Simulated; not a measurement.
# CHAlS (singlet): B97M-V, PBE0, B3LYP over a scan of the distance Al2–S3, cc-pVDZ

Aim: run CHAlS (singlet) with these functionals over a scan of the distance Al2–S3, and hold them against the top wave-function level at the same points.

Computed with an electronic-structure code, Gaussian basis. Level: cc-pVDZ, all electrons in the functionals.

To be run: B97M-V, PBE0, B3LYP, at 1.609 Å; 1.833 Å; 2.016 Å; 2.174 Å; 2.424 Å; 2.830 Å; 3.291 Å; 3.682 Å; 4.373 Å; 5.525 Å; 7.015 Å (not every functional at every point).

45 further runs of the same task are left out: 4 for a mislabelled method, 37 that didn't finish, 4 set aside as unsound or not needed.

**1. The system**

The geometry derives from a PBE0/def2-TZVP stationary point (not a proven minimum). One bond is set to the value named and the two fragments are kept rigid.

4 atoms, charge 0, spin multiplicity 1.

Atoms are counted from 1 here; the program's logs count them from 0.

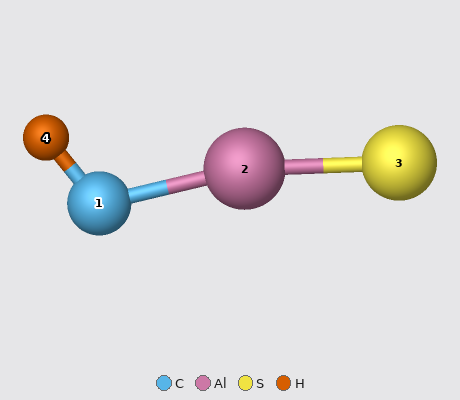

The geometry (carbon blue, aluminium pink, sulfur yellow, hydrogen orange); atoms are numbered from 1 in the order of the file.

No dispersion term is added; B97M-V holds VV10 nonlocal correlation. B3LYP takes the VWN-RPA correlation.

The geometry shown and the zero of energy belong to the point 2.016 Å. The yardstick, UCCSD(T), and other wave-function levels (R restricted, U unrestricted, valence and pair active spaces) come from earlier runs.

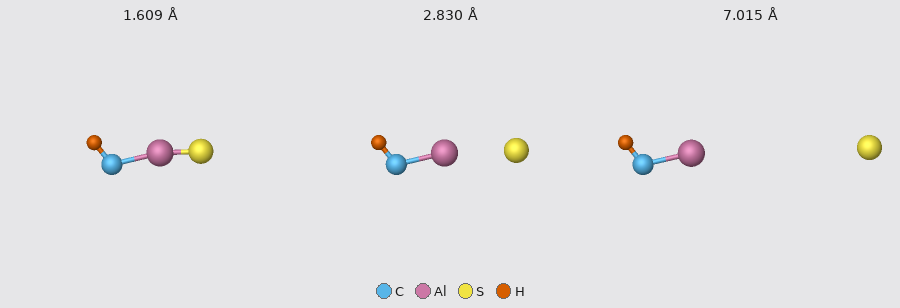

Three points of the scan; sticks are drawn by distance.

**2. B97M-V, 1.609 Å**

in.yaml

```yaml
crystal:
  periodic: [false, false, false]
  atoms:
    - {symbol: C, position_ang: [0.000000, -0.354726, 1.211421]}
    - {symbol: Al, position_ang: [0.000044, -0.065009, -0.715483]}
    - {symbol: S, position_ang: [0.000013, -0.141512, -2.322663]}
    - {symbol: H, position_ang: [-0.000057, 0.561246, 1.826724]}
basis:
  gaussian: {orbitals: cc-pVDZ}
magnetization: {spin_polarized: true, initial_magnetization: 0}
hamiltonian: {xc: {name: B97M-V}}
```

The run is started by

```bash
$ dft run in.yaml --threads 1 --pin off --events-out ev --progress --plain --max-ram 2393MiB
```

The program printed, shortened:

```text
Functional definition: B97M-V
  name "B97M-V"
  cite "Mardirossian & Head-Gordon, J. Chem. Phys. 142, 074111 (2015) doi:10.1063/1.4907719"
  cite "Becke, J. Chem. Phys. 107, 8554 (1997) doi:10.1063/1.475007"
  cite "Vydrov & Van Voorhis, J. Chem. Phys. 133, 244103 (2010) doi:10.1063/1.3521275"
  # Of w^i u^j: cxij and so on, Table III.
[...]
  gx(w, u) = cx00 + cx01*u + cx02*u^2 + (cx10 + cx11*u)*w
  gss(w, u) = css00 + css02*u^2 + css10*w + (css32*w^3 + css42*w^4)*u^2
  gos(w, u) = cos00 + cos01*u + cos03*u^3 + cos10*w + cos32*w^3*u^2
[...]
      + integral(e_c_pw_mod_opposite_spin*gos(b97_w_opposite, b97_u_opposite)) + vv10(b, c)
551 factors; integrals over basis functions are off by at most 8.4e-4 eV
[...]
mean field -18474.02353742 eV, -678.9078428574 hartree, gradient 1.5e-5 eV, S^2 0.822795; 6 other end points of the search recorded, 0 dependent functions left out
reference -18474.02358579 eV, -678.9078446348 hartree; 18, 18 occupied and 37, 37 virtual orbitals, 551 factors
Total energy: -18474.02358579 eV, -678.9078446348 hartree
```

Run time: 18 s. Hardware: 1 thread of Arm Neoverse V1, shared host.

From the report: ⟨S²⟩ of the determinant 0.823 (pure singlet: 0.00). The determinant is far from a pure spin state, so its energy mixes those of several spin states (harmless only where they are near-degenerate, as at dissociation).

**3. B97M-V, 1.833 Å**

in.yaml

```yaml
crystal:
  periodic: [false, false, false]
  atoms:
    - {symbol: C, position_ang: [0.000001, -0.352063, 1.267358]}
    - {symbol: Al, position_ang: [0.000045, -0.062346, -0.659546]}
    - {symbol: S, position_ang: [0.000010, -0.149500, -2.490473]}
    - {symbol: H, position_ang: [-0.000056, 0.563909, 1.882661]}
basis:
  gaussian: {orbitals: cc-pVDZ}
magnetization: {spin_polarized: true, initial_magnetization: 0}
hamiltonian: {xc: {name: B97M-V}}
```

Same command.

The program printed, shortened:

```text
Functional definition: B97M-V
  name "B97M-V"
  cite "Mardirossian & Head-Gordon, J. Chem. Phys. 142, 074111 (2015) doi:10.1063/1.4907719"
  cite "Becke, J. Chem. Phys. 107, 8554 (1997) doi:10.1063/1.475007"
  cite "Vydrov & Van Voorhis, J. Chem. Phys. 133, 244103 (2010) doi:10.1063/1.3521275"
  # Of w^i u^j: cxij and so on, Table III.
[...]
  gx(w, u) = cx00 + cx01*u + cx02*u^2 + (cx10 + cx11*u)*w
[...]
      + integral(e_c_pw_mod_opposite_spin*gos(b97_w_opposite, b97_u_opposite)) + vv10(b, c)
551 factors; integrals over basis functions are off by at most 7.0e-4 eV
[...]
mean field -18477.39246430 eV, -679.0316486365 hartree, gradient 2.3e-5 eV, S^2 0.805238; 7 other end points of the search recorded, 0 dependent functions left out
reference -18477.39251247 eV, -679.0316504067 hartree; 18, 18 occupied and 37, 37 virtual orbitals, 551 factors
Total energy: -18477.39251247 eV, -679.0316504067 hartree
```

Wall time 20 s (1 thread of Arm Neoverse V1, shared host).

From the report: ⟨S²⟩ of the determinant 0.805 (pure singlet: 0.00). The determinant is far from a pure spin state, so its energy mixes those of several spin states (harmless only where they are near-degenerate, as at dissociation).

**4. B97M-V, 2.016 Å**

in.yaml

```yaml
crystal:
  periodic: [false, false, false]
  atoms:
    - {symbol: C, position_ang: [0.000002, -0.349884, 1.313129]}
    - {symbol: Al, position_ang: [0.000046, -0.060167, -0.613775]}
    - {symbol: S, position_ang: [0.000007, -0.156036, -2.627785]}
    - {symbol: H, position_ang: [-0.000055, 0.566088, 1.928432]}
basis:
  gaussian: {orbitals: cc-pVDZ}
magnetization: {spin_polarized: true, initial_magnetization: 0}
hamiltonian: {xc: {name: B97M-V}}
```

Launched as before.

The program printed, shortened:

```text
Functional definition: B97M-V
  name "B97M-V"
  cite "Mardirossian & Head-Gordon, J. Chem. Phys. 142, 074111 (2015) doi:10.1063/1.4907719"
  cite "Becke, J. Chem. Phys. 107, 8554 (1997) doi:10.1063/1.475007"
  cite "Vydrov & Van Voorhis, J. Chem. Phys. 133, 244103 (2010) doi:10.1063/1.3521275"
  # Of w^i u^j: cxij and so on, Table III.
[...]
  gx(w, u) = cx00 + cx01*u + cx02*u^2 + (cx10 + cx11*u)*w
[...]
      + integral(e_c_pw_mod_opposite_spin*gos(b97_w_opposite, b97_u_opposite)) + vv10(b, c)
551 factors; integrals over basis functions are off by at most 6.3e-4 eV
[...]
mean field -18478.01502155 eV, -679.0545271935 hartree, gradient 2.0e-5 eV, S^2 0.794346; 9 other end points of the search recorded, 0 dependent functions left out
reference -18478.01506971 eV, -679.0545289633 hartree; 18, 18 occupied and 37, 37 virtual orbitals, 551 factors
Total energy: -18478.01506971 eV, -679.0545289633 hartree
```

It took 22 s on 1 thread of Arm Neoverse V1, shared host.

From the report: ⟨S²⟩ of the determinant 0.794 (pure singlet: 0.00). The determinant is far from a pure spin state, so its energy mixes those of several spin states (harmless only where they are near-degenerate, as at dissociation).

**5. B97M-V, 2.174 Å**

in.yaml

```yaml
crystal:
  periodic: [false, false, false]
  atoms:
    - {symbol: C, position_ang: [0.000003, -0.348010, 1.352512]}
    - {symbol: Al, position_ang: [0.000047, -0.058293, -0.574392]}
    - {symbol: S, position_ang: [0.000005, -0.161660, -2.745934]}
    - {symbol: H, position_ang: [-0.000054, 0.567962, 1.967815]}
basis:
  gaussian: {orbitals: cc-pVDZ}
magnetization: {spin_polarized: true, initial_magnetization: 0}
hamiltonian: {xc: {name: B97M-V}}
```

Launched as before.

The program printed, shortened:

```text
Functional definition: B97M-V
  name "B97M-V"
  cite "Mardirossian & Head-Gordon, J. Chem. Phys. 142, 074111 (2015) doi:10.1063/1.4907719"
  cite "Becke, J. Chem. Phys. 107, 8554 (1997) doi:10.1063/1.475007"
  cite "Vydrov & Van Voorhis, J. Chem. Phys. 133, 244103 (2010) doi:10.1063/1.3521275"
  # Of w^i u^j: cxij and so on, Table III.
[...]
  gx(w, u) = cx00 + cx01*u + cx02*u^2 + (cx10 + cx11*u)*w
[...]
      + integral(e_c_pw_mod_opposite_spin*gos(b97_w_opposite, b97_u_opposite)) + vv10(b, c)
551 factors; integrals over basis functions are off by at most 6.3e-4 eV
[...]
mean field -18477.83708249 eV, -679.0479880535 hartree, gradient 1.3e-5 eV, S^2 0.788861; 10 other end points of the search recorded, 0 dependent functions left out
reference -18477.83713074 eV, -679.0479898270 hartree; 18, 18 occupied and 37, 37 virtual orbitals, 551 factors
Total energy: -18477.83713074 eV, -679.0479898270 hartree
```

Run time: 29 s. Hardware: 1 thread of Arm Neoverse V1, shared host.

From the report: ⟨S²⟩ of the determinant 0.789 (pure singlet: 0.00). The determinant is far from a pure spin state, so its energy mixes those of several spin states (harmless only where they are near-degenerate, as at dissociation).

From 2.016 Å: +0.178 eV.

**6. B97M-V, 2.424 Å**

in.yaml

```yaml
crystal:
  periodic: [false, false, false]
  atoms:
    - {symbol: C, position_ang: [0.000004, -0.345038, 1.414941]}
    - {symbol: Al, position_ang: [0.000048, -0.055321, -0.511963]}
    - {symbol: S, position_ang: [0.000001, -0.170575, -2.933222]}
    - {symbol: H, position_ang: [-0.000053, 0.570934, 2.030244]}
basis:
  gaussian: {orbitals: cc-pVDZ}
magnetization: {spin_polarized: true, initial_magnetization: 0}
hamiltonian: {xc: {name: B97M-V}}
```

Same command.

The program printed, shortened:

```text
Functional definition: B97M-V
  name "B97M-V"
  cite "Mardirossian & Head-Gordon, J. Chem. Phys. 142, 074111 (2015) doi:10.1063/1.4907719"
  cite "Becke, J. Chem. Phys. 107, 8554 (1997) doi:10.1063/1.475007"
  cite "Vydrov & Van Voorhis, J. Chem. Phys. 133, 244103 (2010) doi:10.1063/1.3521275"
  # Of w^i u^j: cxij and so on, Table III.
[...]
  gx(w, u) = cx00 + cx01*u + cx02*u^2 + (cx10 + cx11*u)*w
[...]
      + integral(e_c_pw_mod_opposite_spin*gos(b97_w_opposite, b97_u_opposite)) + vv10(b, c)
551 factors; integrals over basis functions are off by at most 6.3e-4 eV
[...]
mean field -18477.02635592 eV, -679.0181944019 hartree, gradient 1.8e-6 eV, S^2 0.838020; 13 other end points of the search recorded, 0 dependent functions left out
reference -18477.02640499 eV, -679.0181962051 hartree; 18, 18 occupied and 37, 37 virtual orbitals, 551 factors
Total energy: -18477.02640499 eV, -679.0181962051 hartree
```

It took 43 s on 1 thread of Arm Neoverse V1, shared host.

From the report: ⟨S²⟩ of the determinant 0.838 (pure singlet: 0.00). The determinant is far from a pure spin state, so its energy mixes those of several spin states (harmless only where they are near-degenerate, as at dissociation).

From 2.016 Å: +0.989 eV.

**7. B97M-V, 2.830 Å**

in.yaml

```yaml
crystal:
  periodic: [false, false, false]
  atoms:
    - {symbol: C, position_ang: [0.000006, -0.340212, 1.516326]}
    - {symbol: Al, position_ang: [0.000050, -0.050495, -0.410578]}
    - {symbol: S, position_ang: [-0.000005, -0.185053, -3.237377]}
    - {symbol: H, position_ang: [-0.000051, 0.575760, 2.131629]}
basis:
  gaussian: {orbitals: cc-pVDZ}
magnetization: {spin_polarized: true, initial_magnetization: 0}
hamiltonian: {xc: {name: B97M-V}}
```

Launched as before.

The program printed, shortened:

```text
Functional definition: B97M-V
  name "B97M-V"
  cite "Mardirossian & Head-Gordon, J. Chem. Phys. 142, 074111 (2015) doi:10.1063/1.4907719"
  cite "Becke, J. Chem. Phys. 107, 8554 (1997) doi:10.1063/1.475007"
  cite "Vydrov & Van Voorhis, J. Chem. Phys. 133, 244103 (2010) doi:10.1063/1.3521275"
  # Of w^i u^j: cxij and so on, Table III.
[...]
  gx(w, u) = cx00 + cx01*u + cx02*u^2 + (cx10 + cx11*u)*w
[...]
      + integral(e_c_pw_mod_opposite_spin*gos(b97_w_opposite, b97_u_opposite)) + vv10(b, c)
551 factors; integrals over basis functions are off by at most 6.3e-4 eV
[...]
mean field -18475.93265341 eV, -678.9780015760 hartree, gradient 7.2e-6 eV, S^2 1.097865; 15 other end points of the search recorded, 0 dependent functions left out
reference -18475.93270356 eV, -678.9780034189 hartree; 18, 18 occupied and 37, 37 virtual orbitals, 551 factors
Total energy: -18475.93270356 eV, -678.9780034189 hartree
```

Wall time 1.7 min (1 thread of Arm Neoverse V1, shared host).

From the report: ⟨S²⟩ of the determinant 1.098 (pure singlet: 0.00). The determinant is far from a pure spin state, so its energy mixes those of several spin states (harmless only where they are near-degenerate, as at dissociation).

From 2.016 Å: +2.082 eV.

**8. PBE0, 1.609 Å**

in.yaml

```yaml
crystal:
  periodic: [false, false, false]
  atoms:
    - {symbol: C, position_ang: [0.000000, -0.354726, 1.211421]}
    - {symbol: Al, position_ang: [0.000044, -0.065009, -0.715483]}
    - {symbol: S, position_ang: [0.000013, -0.141512, -2.322663]}
    - {symbol: H, position_ang: [-0.000057, 0.561246, 1.826724]}
basis:
  gaussian: {orbitals: cc-pVDZ}
magnetization: {spin_polarized: true, initial_magnetization: 0}
hamiltonian: {xc: {name: PBE0}}
output: {orbitals: {seedname: orbitals}}
```

Launched as before.

The program printed, shortened:

```text
Functional definition: PBE0
  name "PBE0"
  cite "Adamo & Barone, J. Chem. Phys. 110, 6158 (1999) doi:10.1063/1.478522"
  cite "Perdew, Burke & Ernzerhof, Phys. Rev. Lett. 77, 3865 (1996) doi:10.1103/PhysRevLett.77.3865"
  parent pbe
[...]
551 factors; integrals over basis functions are off by at most 8.4e-4 eV
[...]
mean field -18470.02582268 eV, -678.7609295503 hartree, gradient 1.7e-5 eV, S^2 0.898087; 4 other end points of the search recorded, 0 dependent functions left out
reference -18470.02584697 eV, -678.7609304431 hartree; 18, 18 occupied and 37, 37 virtual orbitals, 551 factors
Total energy: -18470.02584697 eV, -678.7609304431 hartree
```

It took 6 s on 1 thread of Arm Neoverse V1, shared host.

From the report: ⟨S²⟩ of the determinant 0.898 (pure singlet: 0.00). The determinant is far from a pure spin state, so its energy mixes those of several spin states (harmless only where they are near-degenerate, as at dissociation).

**9. PBE0, 1.833 Å**

in.yaml

```yaml
crystal:
  periodic: [false, false, false]
  atoms:
    - {symbol: C, position_ang: [0.000001, -0.352063, 1.267358]}
    - {symbol: Al, position_ang: [0.000045, -0.062346, -0.659546]}
    - {symbol: S, position_ang: [0.000010, -0.149500, -2.490473]}
    - {symbol: H, position_ang: [-0.000056, 0.563909, 1.882661]}
basis:
  gaussian: {orbitals: cc-pVDZ}
magnetization: {spin_polarized: true, initial_magnetization: 0}
hamiltonian: {xc: {name: PBE0}}
output: {forces: true, orbitals: {seedname: orbitals}}
```

Launched as before.

The program printed:

```text
Functional definition: PBE0
  name "PBE0"
  cite "Adamo & Barone, J. Chem. Phys. 110, 6158 (1999) doi:10.1063/1.478522"
  cite "Perdew, Burke & Ernzerhof, Phys. Rev. Lett. 77, 3865 (1996) doi:10.1103/PhysRevLett.77.3865"
  parent pbe
  parameter a = 0.25
  parameter kappa = 0.804
  parameter beta = 0.06672455060314922
  exchange = (1 - a)*pbe_x(kappa = kappa, mu = beta*pi^2/3) + a*exact_x
  correlation = pbe_c(beta = beta)
551 factors; integrals over basis functions are off by at most 7.0e-4 eV
mean field evaluation 1: about -18470.0274 eV, gradient 2.0e1 eV
mean field evaluation 2: about -18464.4653 eV, gradient 3.3e1 eV
mean field evaluation 4: about -18472.6552 eV, gradient 1.8e0 eV
mean field evaluation 8: about -18472.7686 eV, gradient 1.0e-1 eV
mean field evaluation 16: about -18472.7687 eV, gradient 8.9e-6 eV
mean field evaluation 32: about -18472.3865 eV, gradient 7.2e0 eV
mean field -18473.38042814 eV, -678.8842090271 hartree, gradient 5.1e-6 eV, S^2 0.892218; 4 other end points of the search recorded, 0 dependent functions left out
the calculation of the forces begins
reference -18473.38045245 eV, -678.8842099205 hartree; 18, 18 occupied and 37, 37 virtual orbitals, 551 factors
Total energy: -18473.38045245 eV, -678.8842099205 hartree
Atom 0 at     0.000001    -0.352063     1.267358 Å, force     0.000030     0.627434    -0.588022 eV/Å
Atom 1 at     0.000045    -0.062346    -0.659546 Å, force     0.000089    -0.322493     7.117372 eV/Å
Atom 2 at     0.000010    -0.149500    -2.490473 Å, force    -0.000105    -0.167802    -7.129544 eV/Å
Atom 3 at    -0.000056     0.563909     1.882661 Å, force    -0.000014    -0.137139     0.600193 eV/Å
Dipole moment:     0.000017     0.249417     0.691353 e Å
```

It took 7 s on 1 thread of Arm Neoverse V1, shared host.

From the report: ⟨S²⟩ of the determinant 0.892 (pure singlet: 0.00). The determinant is far from a pure spin state, so its energy mixes those of several spin states (harmless only where they are near-degenerate, as at dissociation).

**10. PBE0, 2.016 Å**

in.yaml

```yaml
crystal:
  periodic: [false, false, false]
  atoms:
    - {symbol: C, position_ang: [0.000002, -0.349884, 1.313129]}
    - {symbol: Al, position_ang: [0.000046, -0.060167, -0.613775]}
    - {symbol: S, position_ang: [0.000007, -0.156036, -2.627785]}
    - {symbol: H, position_ang: [-0.000055, 0.566088, 1.928432]}
basis:
  gaussian: {orbitals: cc-pVDZ}
magnetization: {spin_polarized: true, initial_magnetization: 0}
hamiltonian: {xc: {name: PBE0}}
output: {orbitals: {seedname: orbitals}}
```

The command is unchanged.

The program printed, shortened:

```text
Functional definition: PBE0
  name "PBE0"
  cite "Adamo & Barone, J. Chem. Phys. 110, 6158 (1999) doi:10.1063/1.478522"
  cite "Perdew, Burke & Ernzerhof, Phys. Rev. Lett. 77, 3865 (1996) doi:10.1103/PhysRevLett.77.3865"
  parent pbe
[...]
551 factors; integrals over basis functions are off by at most 6.3e-4 eV
[...]
mean field -18473.98844363 eV, -678.9065531844 hartree, gradient 2.0e-5 eV, S^2 0.891942; 6 other end points of the search recorded, 0 dependent functions left out
reference -18473.98846770 eV, -678.9065540687 hartree; 18, 18 occupied and 37, 37 virtual orbitals, 551 factors
Total energy: -18473.98846770 eV, -678.9065540687 hartree
```

Wall time 6.5 s (1 thread of Arm Neoverse V1, shared host).

From the report: ⟨S²⟩ of the determinant 0.892 (pure singlet: 0.00). The determinant is far from a pure spin state, so its energy mixes those of several spin states (harmless only where they are near-degenerate, as at dissociation).

**11. PBE0, 2.174 Å**

in.yaml

```yaml
crystal:
  periodic: [false, false, false]
  atoms:
    - {symbol: C, position_ang: [0.000003, -0.348010, 1.352512]}
    - {symbol: Al, position_ang: [0.000047, -0.058293, -0.574392]}
    - {symbol: S, position_ang: [0.000005, -0.161660, -2.745934]}
    - {symbol: H, position_ang: [-0.000054, 0.567962, 1.967815]}
basis:
  gaussian: {orbitals: cc-pVDZ}
magnetization: {spin_polarized: true, initial_magnetization: 0}
hamiltonian: {xc: {name: PBE0}}
output: {orbitals: {seedname: orbitals}}
```

Same command.

The program printed, shortened:

```text
Functional definition: PBE0
  name "PBE0"
  cite "Adamo & Barone, J. Chem. Phys. 110, 6158 (1999) doi:10.1063/1.478522"
  cite "Perdew, Burke & Ernzerhof, Phys. Rev. Lett. 77, 3865 (1996) doi:10.1103/PhysRevLett.77.3865"
  parent pbe
[...]
551 factors; integrals over basis functions are off by at most 6.3e-4 eV
[...]
mean field -18473.78848987 eV, -678.8992050192 hartree, gradient 6.3e-6 eV, S^2 0.897707; 8 other end points of the search recorded, 0 dependent functions left out
reference -18473.78851372 eV, -678.8992058955 hartree; 18, 18 occupied and 37, 37 virtual orbitals, 551 factors
Total energy: -18473.78851372 eV, -678.8992058955 hartree
```

Wall time 8.5 s (1 thread of Arm Neoverse V1, shared host).

From the report: ⟨S²⟩ of the determinant 0.898 (pure singlet: 0.00). The determinant is far from a pure spin state, so its energy mixes those of several spin states (harmless only where they are near-degenerate, as at dissociation).

From 2.016 Å: +0.200 eV.

**12. PBE0, 2.424 Å**

in.yaml

```yaml
crystal:
  periodic: [false, false, false]
  atoms:
    - {symbol: C, position_ang: [0.000004, -0.345038, 1.414941]}
    - {symbol: Al, position_ang: [0.000048, -0.055321, -0.511963]}
    - {symbol: S, position_ang: [0.000001, -0.170575, -2.933222]}
    - {symbol: H, position_ang: [-0.000053, 0.570934, 2.030244]}
basis:
  gaussian: {orbitals: cc-pVDZ}
magnetization: {spin_polarized: true, initial_magnetization: 0}
hamiltonian: {xc: {name: PBE0}}
output: {forces: true, orbitals: {seedname: orbitals}}
```

Launched as before.

The program printed:

```text
Functional definition: PBE0
  name "PBE0"
  cite "Adamo & Barone, J. Chem. Phys. 110, 6158 (1999) doi:10.1063/1.478522"
  cite "Perdew, Burke & Ernzerhof, Phys. Rev. Lett. 77, 3865 (1996) doi:10.1103/PhysRevLett.77.3865"
  parent pbe
  parameter a = 0.25
  parameter kappa = 0.804
  parameter beta = 0.06672455060314922
  exchange = (1 - a)*pbe_x(kappa = kappa, mu = beta*pi^2/3) + a*exact_x
  correlation = pbe_c(beta = beta)
551 factors; integrals over basis functions are off by at most 6.3e-4 eV
mean field evaluation 1: about -18468.8887 eV, gradient 2.1e1 eV
mean field evaluation 2: about -18441.2177 eV, gradient 5.9e1 eV
mean field evaluation 4: about -18471.1676 eV, gradient 1.2e1 eV
mean field evaluation 8: about -18472.3869 eV, gradient 9.6e-1 eV
mean field evaluation 16: about -18472.3961 eV, gradient 6.9e-4 eV
mean field evaluation 32: about -18472.8716 eV, gradient 1.9e0 eV
mean field evaluation 64: about -18472.9283 eV, gradient 2.8e-2 eV
mean field evaluation 96: about -18472.7913 eV, gradient 1.2e-4 eV
mean field evaluation 128: about -18472.8810 eV, gradient 4.6e-1 eV
mean field -18472.92848212 eV, -678.8676003171 hartree, gradient 3.1e-6 eV, S^2 1.007658; 12 other end points of the search recorded, 0 dependent functions left out
the calculation of the forces begins
reference -18472.92850642 eV, -678.8676012104 hartree; 18, 18 occupied and 37, 37 virtual orbitals, 551 factors
Total energy: -18472.92850642 eV, -678.8676012104 hartree
Atom 0 at     0.000004    -0.345038     1.414941 Å, force    -0.037860     0.301461    -1.118135 eV/Å
Atom 1 at     0.000048    -0.055321    -0.511963 Å, force     0.126567    -0.467255    -2.928100 eV/Å
Atom 2 at     0.000001    -0.170575    -2.933222 Å, force    -0.060099     0.163394     3.596109 eV/Å
Atom 3 at    -0.000053     0.570934     2.030244 Å, force    -0.028609     0.002400     0.450126 eV/Å
Dipole moment:    -0.064252     0.204016     0.639222 e Å
```

It took 19 s on 1 thread of Arm Neoverse V1, shared host.

From the report: ⟨S²⟩ of the determinant 1.008 (pure singlet: 0.00). The determinant is far from a pure spin state, so its energy mixes those of several spin states (harmless only where they are near-degenerate, as at dissociation).

From 2.016 Å: +1.060 eV.

[end of part 1 of 3]
